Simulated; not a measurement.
# Si2Ni (Fm-3m): optical mode 3 T1u single part against strain, fitted and tested on a withheld row

System: Si2Ni (Fm-3m), 2 Si and 1 Ni in the cell. From the study “Si2Ni (Fm-3m) under uniaxial strain along [110]”.

Method: DFT PBEsol, scalar-relativistic, plane waves, PAW; PAW set soft_1. Settings shared by all rows: cutoff 420 eV. These are harmonic frequencies at zero temperature: anharmonic shifts, linewidths and thermal expansion are left out. The runs are without spin polarisation, although Ni often carries a moment. The PAW files were made for PBE; the program adapts parts of them to the functional of the run, but their partial waves stay those of PBE, an approximation that was not tested in this session. Only the zone centre was solved, so an instability at another wavevector cannot show here.

Optical modes are counted from below at rest and tracked from member to member by their patterns, and modes that stay within 0.3 cm⁻¹ of each other stand once; the edges not held and the atoms are relaxed in each cell; all runs use 16×16×16 k points and Methfessel-Paxton smearing of 0.2 eV.

Results; the value marked ? is withheld:

```csv
strain (%),optical mode 3 T1u single part (cm⁻¹)
-4,300.97
-3,303.49
-2,305.93
-1,?
0,310.75
1,313.47
2,316.61
3,320.17
4,323.90
```

**Question.** Choose a law, fit it, and give the withheld optical mode 3 T1u single part (strain = -1 %).

**Law.** A mode that keeps its pattern shifts smoothly with strain, linearly at first; a cubic holds the slope and its change. In symbols, ω = c0 + c1 x + c2 x² + c3 x³, x in %, with optical mode 3 T1u single part in cm⁻¹.

**Fit.** Least squares on 8 rows gives c0 = 310.808, c1 = 2.6196, c2 = 0.10492 and c3 = 0.015731.

```csv
strain (%),computed,fit,computed − fit
-4,300.97,301.002,-0.032
-3,303.49,303.469,0.021
-2,305.93,305.863,0.067
0,310.75,310.808,-0.058
1,313.47,313.548,-0.078
2,316.61,316.593,0.017
3,320.17,320.036,0.134
4,323.90,323.972,-0.072
```

At zero strain the mode shifts by 2.62 cm⁻¹, or 0.843 %, for each percent of strain.

**Prediction.** At strain = -1 % the law predicts 308.278 cm⁻¹. The computed value is 308.30 cm⁻¹, 0.022 above the prediction (under 0.1 % of it). The row lies between fitted rows, so this is an interpolation. The miss is smaller than the rms residual of the fit, 0.070.

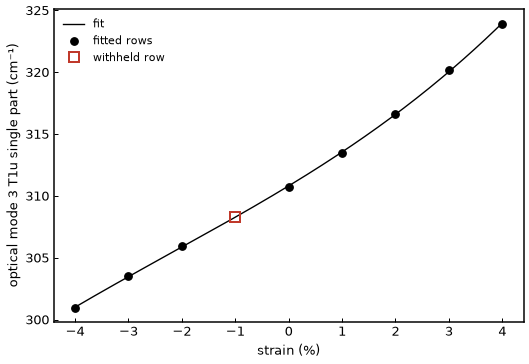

The rows, the fitted law and the withheld row.

Wall times in the study that this comes from, which may hold more runs than are used here (PBEsol, Si2Ni, 3 atoms, cutoff 420 eV), all on 4 threads of Arm Neoverse V2, shared host:

| run | k-mesh | runs | wall time |
| --- | --- | --- | --- |
| cell relaxation | 14×14×14 | 1 | 4.2 s |
| cell relaxation | 16×16×16 | 9 | 5.1 to 28 s each |
| DFPT phonons | 16×16×16 | 9 | 16 to 91 s each |

[Logs are printed without paths, hosts, clocks, repeated set-up lines and the standing remarks that a program may print on its own settings, such as how far it seeks lower states.]

[Hosts, paths, dates, database ids (printed as entryN), source tags and the programs' standing remarks are cut or masked in the printed files.]
